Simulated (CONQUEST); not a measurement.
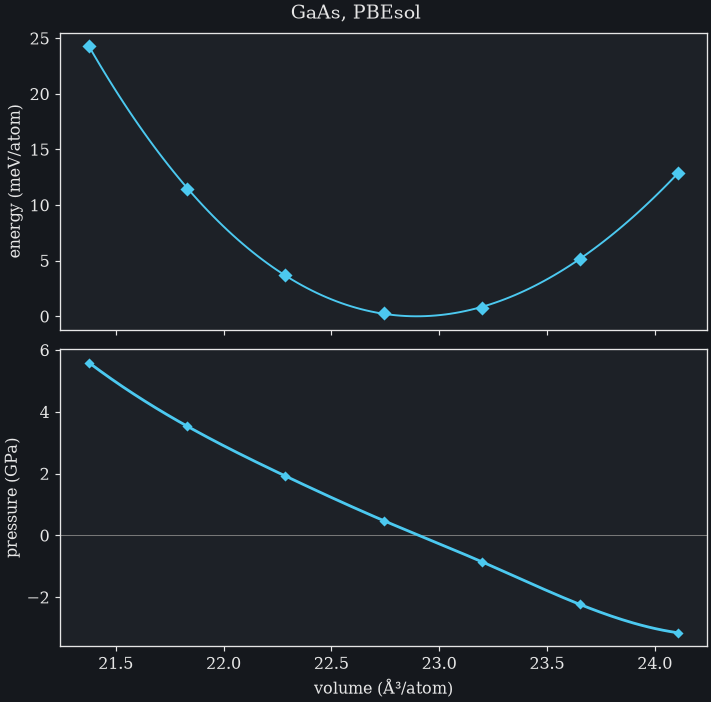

How it was computed, with CONQUEST 1.3: DFT in numerical atomic orbitals with pseudopotentials, no spin polarisation; energies at scaled volumes of the given cell, shape and fractions fixed, counted from the fit's minimum, third-order Birch-Murnaghan fit. Level: PBEsol.

| setting | value |
| --- | --- |
| k mesh | 7×4×4 |
| occupations | Fermi–Dirac |
| smearing width | 0.05 eV |
| potentials | PseudoDojo NC PBEsol |
| program settings | basis DZP, grid points 40,64,72 |

Cell as given: a = 3.994 Å, b = 6.586 Å, c = 6.917 Å, α = 90.00°, β = 90.00°, γ = 90.00°; 8 atoms.

Energy and pressure against volume for GaAs, space group P6_3mc (No. 186).

A third-order Birch–Murnaghan fit gives V0 = 22.90 Å³/atom, B0 = 69.5 GPa and B′ = 3.5. The energy is 24.26 meV/atom at volume 21.38 Å³/atom and 12.85 meV/atom at 24.11 Å³/atom; the lowest computed point is at volume 22.74 Å³/atom (0.26 meV/atom). The pressure falls from 5.58 GPa at volume 21.38 Å³/atom to −3.15 GPa at 24.11 Å³/atom, and changes sign near 22.91 Å³/atom.

Caveats: shape and atomic fractions are frozen while scaling, which makes layered, chain and framework solids too stiff.

Timing: the PBEsol equation of state behind this took 31 min on one thread of Intel Xeon at 2.5 GHz (Skylake/Cascade Lake). The host was shared, so the time is rough.
